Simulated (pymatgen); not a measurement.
# ZnIn₂S₄: X-ray powder diffraction

ZnIn₂S₄, hexagonal, space group P6₃mc (No. 186); a = 3.850 Å and c = 24.680 Å. The X-ray powder pattern was calculated from the crystal structure from 10° to 50° for Cu Kα₁ radiation (1.5406 Å) (kinematic theory, neutral, spherical atoms, the atoms at rest). Lines under 0.5 % of the strongest are left out.

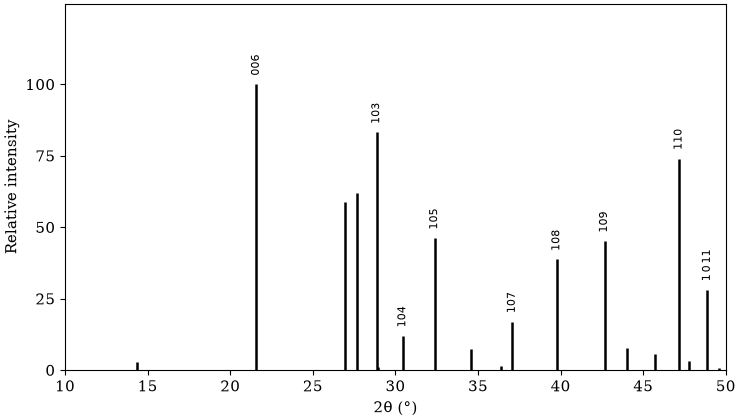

The highest line, (006), stands at 2θ = 21.59° (d = 4.113 Å). The next strongest, (103) at 28.87°, reaches 83 % of it. The lines (006) and (0 0 12) are orders of reflection by the same planes, stacked along the long c axis. Towards low angles the pattern ends with (004) at 14.34°, from planes 6.170 Å apart.

The nine strongest lines:

```
2θ (°)  d (Å)     hkl  planes  relative intensity
 21.59  4.113     006       2                 100
 26.96  3.304     101      12                  59
 27.69  3.219     102      12                  62
 28.87  3.090     103      12                  83
 32.38  2.763     105      12                  46
 39.77  2.264     108      12                  39
 42.66  2.118     109      12                  45
 47.17  1.925     110       6                  74
 48.89  1.861  1 0 11      12                  28
```

Measured cost: 1.4 s on 1 thread of Arm Neoverse V1, shared host (pymatgen, X-ray powder pattern, ZnIn2S4).
